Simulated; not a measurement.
# Neighbours in Hf, shell by shell

Hf (space group P6₃/mmc, No. 194), a = 3.119 Å and c = 4.946 Å. Cell and atoms were relaxed with LDA.

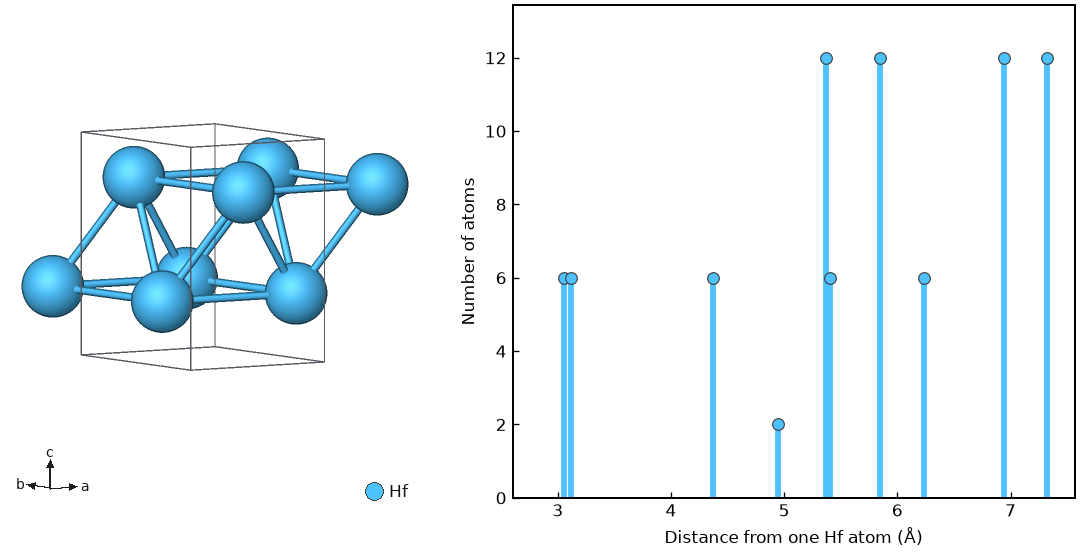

Counting outward from one Hf, the atoms come in shells: 6 Hf at 3.06 Å, 6 Hf at 3.12 Å, 6 Hf at 4.37 Å and 2 Hf at 4.95 Å. These are the distances at which a pair distribution function of the crystal peaks.

| distance (Å) | element | atoms |
| --- | --- | --- |
| 3.059 | Hf | 6 |
| 3.119 | Hf | 6 |
| 4.368 | Hf | 6 |
| 4.946 | Hf | 2 |
| 5.367 | Hf | 12 |
| 5.401 | Hf | 6 |
| 5.847 | Hf | 12 |
| 6.237 | Hf | 6 |
| 6.947 | Hf | 12 |
| 7.324 | Hf | 12 |

Run time: 25 s on 4 threads of Arm Neoverse V1, shared host (cell relaxation, LDA, Hf, 2 atoms, k-mesh 18×18×10, cutoff 420 eV).
